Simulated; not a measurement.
## Run report: Si, geometry relaxation (part 1 of 2)

System: Si (slab, 6 atoms in the cell).
Method: DFT LDA, scalar-relativistic, plane waves, PAW, no spin polarisation.

The structure derives from a Materials Project entry. The input holds or restrains some coordinates. Forces given for the steps count only the free coordinates. Figures and captions count atoms from 1; the log counts them from 0 in places.

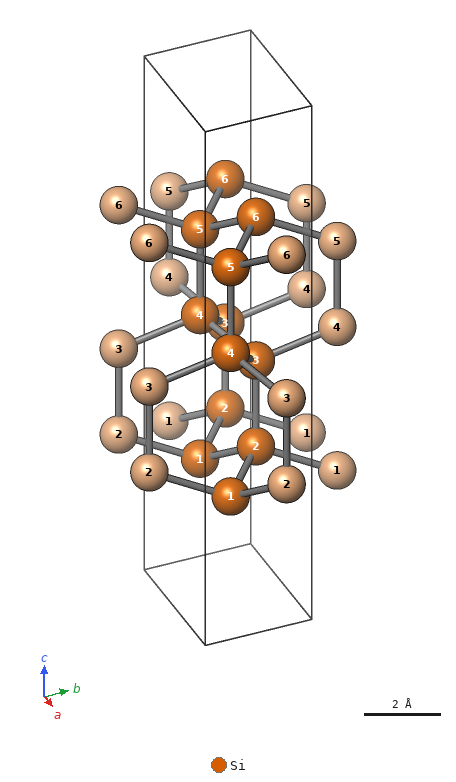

Fig. 1: The structure as given in the input (ball-and-stick view of the 2 × 1 repeat of the cell, with the vacuum cut short, seen slightly off an axis; neighbours outside the cell are drawn fainter; atoms are numbered from 1 in the order of the input). An atom can appear more than once, as a periodic image. Near neighbours in the periodic cell (some may lie outside the picture): Si has 3 Si at 2.33 Å; Si has 4 Si at 2.33 to 2.35 Å.

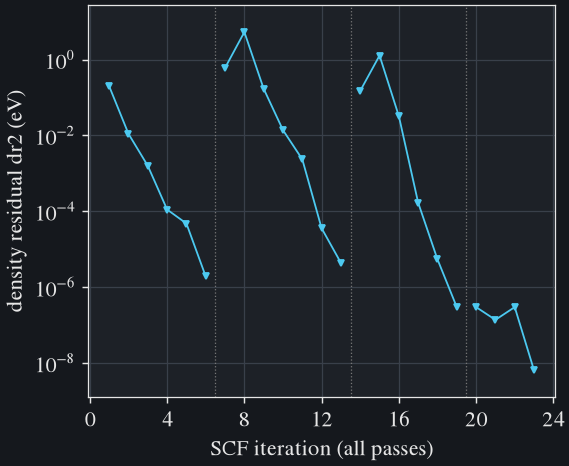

Fig. 2: Convergence of the self-consistent field: density residual dr2 against the SCF iteration. The dotted lines part the SCF passes of the relaxation: geometry steps, rejected trials and re-solves on a re-selected basis. The passes take 6, 7, 6 and 4 iterations.

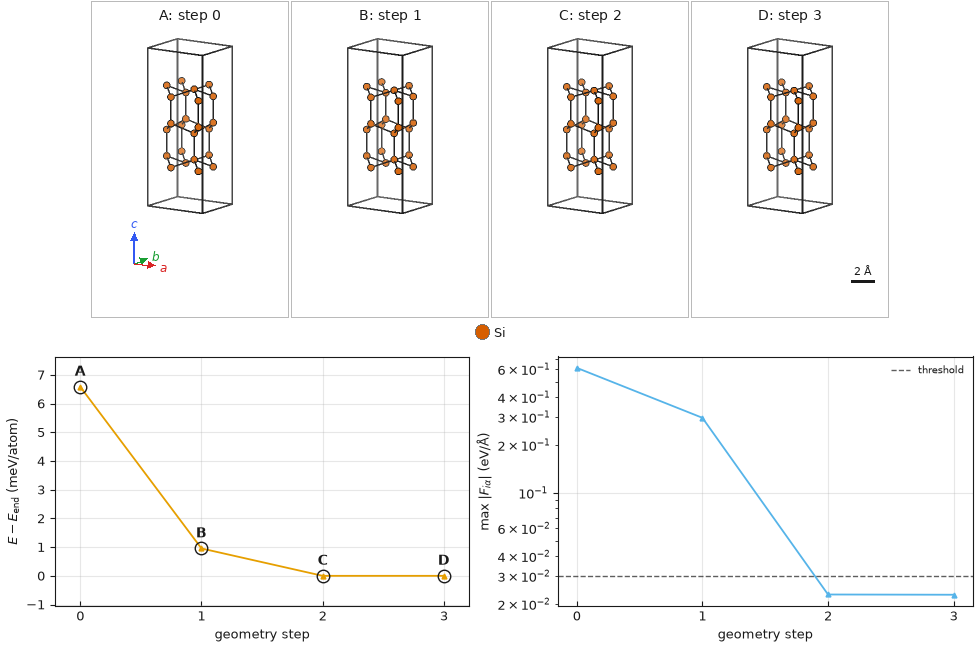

Fig. 3: Frames of the restrained relaxation (ball-and-stick view of the 2 × 2 repeat of the cell, with the vacuum cut short, seen slightly off an axis) above the curves, on which the letters mark them (the first geometry is step 0 here and step 1 in the log).

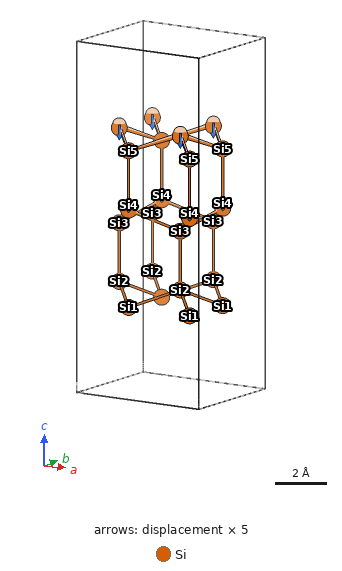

Fig. 4: Start (faint) and end (solid) with the displacements as blue arrows, magnified 5 times (ball-and-stick view of the 2 × 2 repeat of the cell, with the vacuum cut short, seen slightly off an axis). The atom that moves furthest is Si6 (0.13 Å). The lattice vectors keep their values. Among the contacts that change: Si5–Si6 2.334 → 2.294 Å, Si4–Si5 2.352 → 2.380 Å, Si3–Si4 2.334 → 2.323 Å. Among the angles that change: Si4–Si5–Si6 109.9° → 106.9°, Si6–Si5–Si6 109.1° → 111.9°. The energy falls by 6.6 meV per atom in 3 geometry steps. The largest force component goes from 0.61 to 0.023 eV/Å. (Atoms are counted from 1 in the order of the input.)

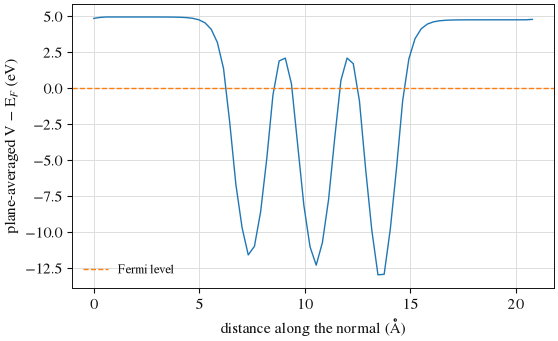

Fig. 5: Plane average of the electrostatic potential energy of an electron across the cell, from the Fermi level. The vacuum level lies 4.73 eV above the Fermi level on the upper side and 4.93 eV on the lower.

The input that produced these results follows, with the program's output.

**The input**
```yaml
crystal:
  lattice:
    - [3.8019755009, 0.0, 0.0]
    - [-1.9009877505, 3.2926073684, 0.0]
    - [0.0, 0.0, 21.0819681014]
  atoms:
    - { symbol: Si, position: [0.6666666667, 0.3333333333, 0.332037311] }
    - { symbol: Si, position: [0.3333333333, 0.6666666667, 0.3696451795] }
    - { symbol: Si, position: [0.3333333333, 0.6666666667, 0.4811960658] }
    - { symbol: Si, position: [0.6666666667, 0.3333333333, 0.5188039342] }
    - { symbol: Si, position: [0.6666666667, 0.3333333333, 0.6303548205] }
    - { symbol: Si, position: [0.3333333333, 0.6666666667, 0.667962689] }
basis:
  ecutwfc: 420
kpoints:
  mp_grid: { grid: [9, 9, 1] }
hamiltonian:
  xc: lda
scf:
  occupations: { method: gaussian, width: 0.05 }
output:
  forces: true
  eigenvalues: true
relax:
  adjacent_minimum: "off"
  f_tol: 0.03
  max_steps: 50
  constraints: [{ sites: [0, 1, 2] }]
efield:
  axis: 3
  dipole_correction: true
  ramp_width: 0.04
```

Launched with:
```bash
dft run input.yaml --threads 1 --pin off --max-ram 3072MiB --backend cpu --events-out ev --progress --plain --runs-dir out
```

**What the program printed**
```
Engine: dft, x86_64-unknown-linux-gnu
Pseudopotentials: kind: paw
Pseudopotential: Si, paw, valence charge 4, recommended cutoff 420 eV (normal), Si.paw
Functional definition: SPW92
  exchange = slater_x
  correlation = pw_c
Crystal: 6 atoms, lattice volume = 263.913 Å³
Basis set: ecut = 420 eV, 5147 PW (Γ)
Bands: 18, of which v1, the nominal top of the filled ones, is band 12 counted from 1 (11 counted from 0)
Symmetry: 6 space group operations
k-points: 12 of 81 (time reversal used)
Non-local potential: Si, projectors of the file, l = 0: 2, l = 1: 2, l = 2: 2
PAW form: soft (Blöchl's): semilocal exchange-correlation on the pseudo side does not see the compensation charge
PAW frozen core: Si, regenerated for the run's functional, and the local potential with it (the file was generated under x = pbe(κ = 0.804, μ = 0.2195149727645171), c = pbe(β = 0.06672455060314922))
PAW one-centre angular grid: Si, 110 points (default); XC on 64 Gauss nodes
Initial density: superposition of atomic densities (neutral atoms: chi_scale 0, normalization atom), corrected by the library's trained network
Initial wavefunctions: pseudopotential atomic-orbital guess
Functional: x = slater, c = lda
SCF iter   1: F=—  HF=-3649.219191 eV  |F-HF|=—  |Δ(HF+E_count)|=         —  Δρ=3.88e-3  dr2=1.98e-1  ethr=1.77e-3  p=0.000 e·Å  D=8.63e-15 V/Å  ΔV_dip=-0.00 eV  dr2_dipole=2.12e-7  V_vac-E_F(+/−)=5.15/5.15 eV  ⟨swp⟩=8.8  Hψ=1645  notcnv=0  defer=2
efield: sawtooth ramp at fractional position 0.9800 (placed from the atoms, in the widest stretch of the axis that holds none; the zero of the levels goes with the place), width 0.0400; the density the first Hamiltonian is built on has a dipole p = 0.000 e·Å; the dipole correction subtracts the counter field D = 8.63e-15 V/Å, which shifts the + side's vacuum level by -0.00 eV against the − side's; the planar-averaged density in the ramp window peaks in size at 5.5e-5 e/Å³
preconditioner: auto → LDOS  [insulator: Δε(μ)=0.061 eV  Ē_g=7.384 eV  σ=0.050 eV  W_gap=0.53  n_scr=12 (ndim 8)  ℏωp=11.2 eV  f_vac=0.462  D(μ)=2.08/eV (n_scr^D=8)  ε∞_Penn≈3.3  β→1.0]
SCF iter   2: F=—  HF=-3649.189652 eV  |F-HF|=—  |Δ(HF+E_count)|=   2.95e-2  Δρ=1.41e-3  dr2=1.10e-2  ethr=8.26e-4  p=0.000 e·Å  D=3.82e-5 V/Å  ΔV_dip=-0.00 eV  dr2_dipole=8.02e-6  V_vac-E_F(+/−)=4.92/4.92 eV  ⟨swp⟩=2.7  Hψ=398  notcnv=0  defer=14
SCF iter   3: F=—  HF=-3649.188030 eV  |F-HF|=—  |Δ(HF+E_count)|=   1.62e-3  Δρ=5.19e-4  dr2=1.58e-3  ethr=4.60e-5  p=-0.000 e·Å  D=-4.39e-5 V/Å  ΔV_dip=0.00 eV  dr2_dipole=3.42e-5  V_vac-E_F(+/−)=4.91/4.91 eV  ⟨swp⟩=2.0  Hψ=379  notcnv=0  defer=14
SCF iter   4: F=—  HF=-3649.187562 eV  |F-HF|=—  |Δ(HF+E_count)|=   4.68e-4  Δρ=1.10e-4  dr2=1.11e-4  ethr=6.59e-6  p=0.000 e·Å  D=4.21e-5 V/Å  ΔV_dip=-0.00 eV  dr2_dipole=2.59e-5  V_vac-E_F(+/−)=4.90/4.90 eV  ⟨swp⟩=2.0  Hψ=342  notcnv=0  defer=14
SCF iter   5: F=—  HF=-3649.187568 eV  |F-HF|=—  |Δ(HF+E_count)|=   5.30e-6  Δρ=3.46e-5  dr2=4.75e-5  ethr=4.65e-7  p=-0.000 e·Å  D=-4.27e-5 V/Å  ΔV_dip=0.00 eV  dr2_dipole=3.13e-5  V_vac-E_F(+/−)=4.89/4.89 eV  ⟨swp⟩=2.5  Hψ=336  notcnv=0  defer=14
SCF iter   6: F=-3649.187567 eV  HF=-3649.187569 eV  |F-HF|=2.18e-6  |Δ(HF+E_count)|=   9.35e-7  Δρ=1.32e-5  dr2=1.91e-6  ethr=9.38e-8  p=0.000 e·Å  D=7.20e-6 V/Å  ΔV_dip=-0.00 eV  dr2_dipole=7.60e-7  V_vac-E_F(+/−)=4.89/4.89 eV  ⟨swp⟩=12.0  Hψ=1156  notcnv=0
SCF 1 converged in 6 iterations: F = -3649.187567 eV  dr2 = 1.91e-6
  greatest PAW one-centre occupation: 0.671 electrons in one spin orbital (limit 2), on the Si atom at site 5 (counted from 0), in its partial waves of l = 0
relax step   1: F+E_penalty+E_count = -3649.18756651 eV  Δ(F+E_penalty+E_count) = +0.000e0 eV  max|allowed force component| = 6.126e-1 eV/Å  Δτ_max = 0.0000 Å  (6 SCF iters, dr2 threshold 2.25e-5 eV, accepted)
Initial density: handed on by an earlier stage of this run
Initial wavefunctions: those handed on with the density
iter 1 solved again at ethr=2.79e-3 eV; its pass at ethr=3.10e-3 eV (dr2=6.70e-1 eV) is discarded
SCF iter   1: F=—  HF=-3649.236056 eV  |F-HF|=—  |Δ(HF+E_count)|=         —  Δρ=3.54e-3  dr2=6.05e-1  ethr=2.79e-3  p=0.000 e·Å  D=7.19e-6 V/Å  ΔV_dip=-0.00 eV  dr2_dipole=4.24e-1  V_vac-E_F(+/−)=4.86/4.86 eV  ⟨swp⟩=1.0  Hψ=999  notcnv=0  defer=15
efield: sawtooth ramp at fractional position 0.9800 (handed on by an earlier solve), width 0.0400; the density the first Hamiltonian is built on has a dipole p = 0.000 e·Å; the dipole correction subtracts the counter field D = 7.19e-6 V/Å, which shifts the + side's vacuum level by -0.00 eV against the − side's; the planar-averaged density in the ramp window peaks in size at 6.6e-7 e/Å³
preconditioner: auto → LDOS  [insulator: Δε(μ)=0.074 eV  Ē_g=7.414 eV  σ=0.050 eV  W_gap=0.62  n_scr=12 (ndim 8)  ℏωp=11.2 eV  f_vac=0.468  D(μ)=1.48/eV (n_scr^D=6)  ε∞_Penn≈3.3  β→1.0]
SCF iter   2: F=—  HF=-3649.371819 eV  |F-HF|=—  |Δ(HF+E_count)|=   1.36e-1  Δρ=9.68e-3  dr2=5.32e0  ethr=2.52e-3  p=0.068 e·Å  D=4.69e-2 V/Å  ΔV_dip=-0.99 eV  dr2_dipole=3.88e0  V_vac-E_F(+/−)=4.13/5.12 eV  ⟨swp⟩=2.8  Hψ=283  notcnv=0  defer=15  recentre
SCF iter   3: F=—  HF=-3649.225695 eV  |F-HF|=—  |Δ(HF+E_count)|=   1.46e-1  Δρ=1.88e-3  dr2=1.70e-1  ethr=2.52e-3  p=0.005 e·Å  D=3.55e-3 V/Å  ΔV_dip=-0.07 eV  dr2_dipole=1.19e-1  V_vac-E_F(+/−)=4.82/4.89 eV  ⟨swp⟩=2.5  Hψ=269  notcnv=0  defer=15
SCF iter   4: F=—  HF=-3649.221864 eV  |F-HF|=—  |Δ(HF+E_count)|=   3.83e-3  Δρ=5.06e-4  dr2=1.38e-2  ethr=7.08e-4  p=0.012 e·Å  D=8.07e-3 V/Å  ΔV_dip=-0.17 eV  dr2_dipole=1.03e-2  V_vac-E_F(+/−)=4.77/4.94 eV  ⟨swp⟩=1.1  Hψ=286  notcnv=0  defer=15
SCF iter   5: F=—  HF=-3649.221482 eV  |F-HF|=—  |Δ(HF+E_count)|=   3.82e-4  Δρ=2.19e-4  dr2=2.34e-3  ethr=5.76e-5  p=0.009 e·Å  D=5.91e-3 V/Å  ΔV_dip=-0.12 eV  dr2_dipole=1.65e-3  V_vac-E_F(+/−)=4.79/4.92 eV  ⟨swp⟩=1.6  Hψ=238  notcnv=0  defer=15
SCF iter   6: F=—  HF=-3649.221368 eV  |F-HF|=—  |Δ(HF+E_count)|=   1.14e-4  Δρ=4.22e-5  dr2=3.57e-5  ethr=9.75e-6  p=0.009 e·Å  D=6.31e-3 V/Å  ΔV_dip=-0.13 eV  dr2_dipole=1.86e-5  V_vac-E_F(+/−)=4.79/4.92 eV  ⟨swp⟩=1.6  Hψ=247  notcnv=0  defer=15
SCF iter   7: F=-3649.221355 eV  HF=-3649.221362 eV  |F-HF|=6.43e-6  |Δ(HF+E_count)|=   6.69e-6  Δρ=1.28e-5  dr2=4.35e-6  ethr=9.77e-8  p=0.009 e·Å  D=6.36e-3 V/Å  ΔV_dip=-0.13 eV  dr2_dipole=2.72e-6  V_vac-E_F(+/−)=4.79/4.92 eV  ⟨swp⟩=14.5  Hψ=1254  notcnv=0
SCF 2 converged in 7 iterations: F = -3649.221355 eV  dr2 = 4.35e-6
  greatest PAW one-centre occupation: 0.671 electrons in one spin orbital (limit 2), on the Si atom at site 0 (counted from 0), in its partial waves of l = 0
relax step   2: F+E_penalty+E_count = -3649.22135534 eV  Δ(F+E_penalty+E_count) = -3.379e-2 eV  max|allowed force component| = 2.971e-1 eV/Å  Δτ_max = 0.1044 Å  (7 SCF iters, dr2 threshold 2.35e-5 eV, accepted)
```

Cost: the LDA relaxation behind this (6 atoms in its input) took 11 s of wall time on one thread of AMD EPYC 9R45 (Zen 5), with a peak memory of 0.44 GiB. The host was shared, so the time is rough. The program was a development build.
